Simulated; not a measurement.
# Energy of TaCo3 along an even scaling of the cell

System: TaCo3 (Pm-3m, 4 atoms in the cell).
Method: Kohn-Sham DFT of a periodic cell, LDA, built-in PAW, spin-polarised.

The 6 runs differ only in the geometry, by an even scaling of the cell at fixed fractional positions. The structure derives from an entry of the Crystallography Open Database.

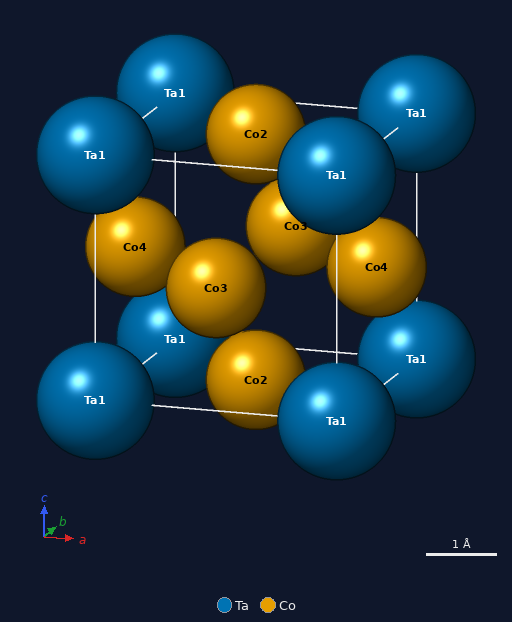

Figure 1. The structure of run 4 (spheres-only view of the cell of the calculation, seen slightly off an axis; atoms are numbered from 1 in the order of the input).

**Input of run 4**
```yaml
crystal:
  lattice:
    - [3.67, 0.0, 0.0]
    - [0.0, 3.67, 0.0]
    - [0.0, 0.0, 3.67]
  atoms:
    - { symbol: Ta, position: [0.0, 0.0, 0.0] }
    - { symbol: Co, position: [0.5, 0.5, 0.0], spin: 2.0 }
    - { symbol: Co, position: [0.5, 0.0, 0.5], spin: 2.0 }
    - { symbol: Co, position: [0.0, 0.5, 0.5], spin: 2.0 }
hamiltonian:
  xc: lda
  pseudopotentials: { kind: paw }
magnetization:
  spin_polarized: true
kpoints:
  mp_grid: { grid: [7, 7, 7] }
scf:
  occupations: { method: fermi_dirac, width: 0.05 }
output:
  forces: true
  stress: true
  eigenvalues: true
```

Command:
```bash
dft run input.yaml --threads 2 --pin off --max-ram 5632MiB --backend cpu --events-out ev --progress --plain --runs-dir out
```

Lattice vectors (Å) and fractional positions of run 4:
```
   3.670000    0.000000    0.000000
   0.000000    3.670000    0.000000
   0.000000    0.000000    3.670000
Ta  0.000000  0.000000  0.000000
Co  0.500000  0.500000  0.000000
Co  0.500000  0.000000  0.500000
Co  0.000000  0.500000  0.500000
```

Run 3 differs from it as follows:
```diff
-    - [3.67, 0.0, 0.0]
-    - [0.0, 3.67, 0.0]
-    - [0.0, 0.0, 3.67]
+    - [3.6453683854, 0.0, 0.0]
+    - [0.0, 3.6453683854, 0.0]
+    - [0.0, 0.0, 3.6453683854]
```

**Results, with one run withheld**

```csv
run,volume per atom (Å³),"free energy per atom, from the lowest run given (meV)",pressure (GPa)
1,11.616,0.00,−8.94
2,11.863,17.77,−14.02
3,12.111,?,?
4,12.358,74.66,−22.50
5,12.605,112.13,−26.03
6,12.852,154.72,−29.14
```

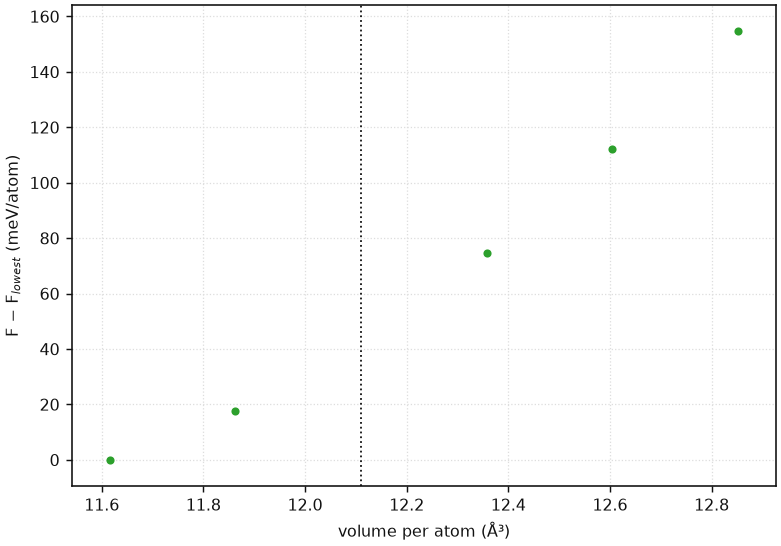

Figure 2. Free energy per atom of the runs given; the dotted line marks run 3.

Fit the runs given and predict run 3.

A cubic polynomial in V^(−2/3) (the Birch–Murnaghan form), fitted to the 5 runs given, misses them by at most 0.01 meV per atom. With x = V^(−2/3) − 0.18824 Å⁻², it reads F = 59.32 − 12616 x + 5.6055e+05 x² + 6.1809e+05 x³ (meV per atom). At run 3 it gives 43.00 meV per atom, and the run itself gives 42.92. The slope of the fit gives a pressure −dF/dV of −18.51 GPa there, and the run prints −18.52 GPa. The fit has no minimum inside this range.

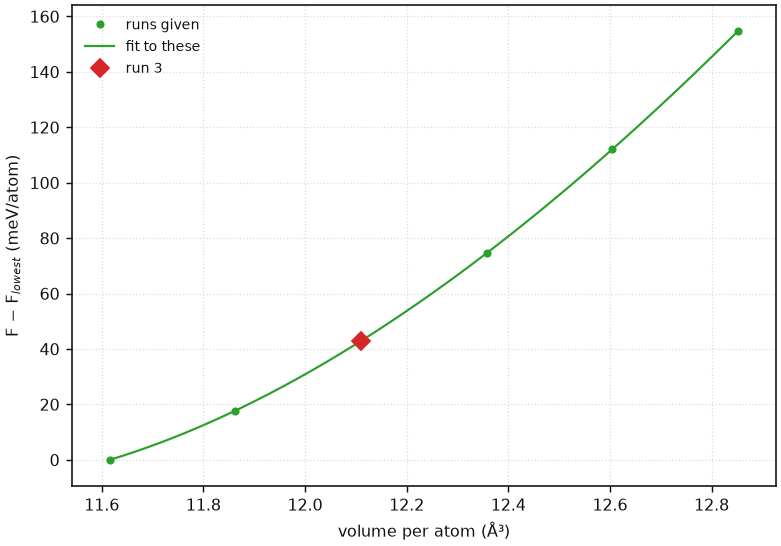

Figure 3. The fit and the withheld run.

**Output, shortened to warnings, some set-up lines, iterations and results (run 3)**
```
WARN: the starting moments were not kept: the SCF closed with an absolute magnetisation of 1.9e-7 μB, where they sum to 6 μB in size (3 sites). That is at most 0.1 of that sum. Measured as dr2_m measures the in/out step, that magnetisation stands 2.1e-14 eV from none, at or under the dr2_threshold of 1.0e-7 eV: it is no larger than a step whose dr2_m would equal this threshold. The system may …
Basis set: ecut = 420 eV, 949 PW (Γ)
Symmetry: 48 space group operations
k-points: 20 of 343
Initial density: superposition of atomic densities (chi_scale 0.1, normalization cell)
[...]
SCF iter   1: F=—  HF=-24872.287064 eV  |F-HF|=—  |Δ(HF+E_count)|=         —  Δρ=2.39e-1 (↑2.39e-1 ↓1.12e-1)  dr2=5.51e0  dr2_m=1.31e1  M=1.078 μB ∫|m|=1.477 μB  β_m=0.30  …
SCF iter   2: F=—  HF=-24869.273599 eV  |F-HF|=—  |Δ(HF+E_count)|=    3.01e0  Δρ=9.97e-2 (↑9.94e-2 ↓9.97e-2)  dr2=7.99e-1  dr2_m=4.23e0  M=1.545 μB ∫|m|=2.054 μB  β_m=0.44  …
SCF iter   3: F=—  HF=-24871.491504 eV  |F-HF|=—  |Δ(HF+E_count)|=    2.22e0  Δρ=6.41e-2 (↑6.41e-2 ↓6.02e-2)  dr2=4.47e-1  dr2_m=1.64e0  M=1.133 μB ∫|m|=1.621 μB  β_m=0.65  …
SCF iter   4: F=—  HF=-24872.097701 eV  |F-HF|=—  |Δ(HF+E_count)|=         —  Δρ=3.38e-2 (↑7.93e-3 ↓3.38e-2)  dr2=4.56e-1  dr2_m=1.72e-1  M=0.437 μB ∫|m|=0.740 μB  β_m=0.65  …
SCF iter   5: F=—  HF=-24872.007719 eV  |F-HF|=—  |Δ(HF+E_count)|=   9.00e-2  Δρ=3.34e-2 (↑3.34e-2 ↓6.59e-3)  dr2=2.24e-1  dr2_m=1.38e-1  M=0.257 μB ∫|m|=0.465 μB  β_m=0.70  …
[... 30 lines ...]
SCF iter  20: F=—  HF=-24872.042438 eV  |F-HF|=—  |Δ(HF+E_count)|=   2.42e-6  Δρ=2.55e-5 (↑1.61e-5 ↓2.55e-5)  dr2=1.86e-7  dr2_m=1.16e-7  M=-0.001 μB ∫|m|=0.002 μB  β_m=0.82  …
SCF iter  21: F=-24872.042438 eV  HF=-24872.042438 eV  |F-HF|=1.03e-9  |Δ(HF+E_count)|=   4.93e-8  Δρ=4.13e-6 (↑2.73e-6 ↓4.13e-6)  dr2=2.39e-9  dr2_m=4.42e-9  M=0.000 μB …
SCF iter  22: F=-24872.042438 eV  HF=-24872.042438 eV  |F-HF|=4.78e-9  |Δ(HF+E_count)|=   4.51e-9  Δρ=2.30e-6 (↑2.30e-6 ↓1.66e-6)  dr2=5.42e-9  dr2_m=9.85e-11  M=0.000 μB …
SCF iter  23: F=-24872.042438 eV  HF=-24872.042438 eV  |F-HF|=8.73e-11  |Δ(HF+E_count)|=  4.58e-10  Δρ=4.41e-7 (↑4.41e-7 ↓3.20e-7)  dr2=8.02e-11  dr2_m=4.14e-12  M=0.000 μB …
SCF 2 converged in 23 iterations: F = -24872.042438 eV  dr2 = 8.02e-11
WARN: the starting moments were not kept: the SCF closed with an absolute magnetisation of 1.9e-7 μB, where they sum to 6 μB in size (3 sites). That is at most 0.1 of that sum. Measured as dr2_m measures the in/out step, that magnetisation stands 2.1e-14 eV from none, at or under the dr2_threshold …
SCF converged after 15 iterations
Magnetization: -0.0000 μB (32.0000 up, 32.0000 down)
Absolute magnetization: 0.0000 μB (∫|ρ↑−ρ↓|, with the PAW one-centre terms)
Spin contamination: 0.0000 ħ² per cell (⟨S²⟩ above its minimum at these occupations)
Per-site moments (μB) at R_I (Å): [(-3.833426478889001e-9, 1.0632866909112508), (-4.363881456909837e-8, 1.0632866909112508), (-4.363881470104e-8, 1.0632866909112508), (-4.363881486550897e-8, 1.0632866909112508)]
Free energy (F): -24872.042438 eV
Harris-Foulkes:  -24872.042438 eV  (|F-HF|=2.18e-11)
Internal energy: -24872.008721 eV  (E = F + TS)
E sigma→0 (E₀):  -24872.025580 eV
Entropy (-TS):   -0.033717 eV (-8.429 meV/atom)
Fermi energy:    19.153194 eV
--- Per-component energies (eV) ---
  E_band       = -787.753640
  E_kinetic    = 1735.269579
  E_local      = -9448.439394  (includes V_loc(G=0)·N_el)
  E_nonlocal   = 1394.547850
  E_hartree    = 3968.501801
  E_xc         = -692.004682
  E_vxc        = -820.949754  (∫ρ·V_xc dr)
[...]
```

Warnings of the run: some starting moments were not kept. Spin–orbit coupling is left out, which matters for Ta.

Cost: 6 timed runs behind this (LDA single point; inputs of 4 atoms) needed 8.7 to 39 s of wall time each (median 9.7 s), on 2 threads of AMD EPYC 7R13 (Zen 3). The hosts were shared with other jobs. The program was a development build.
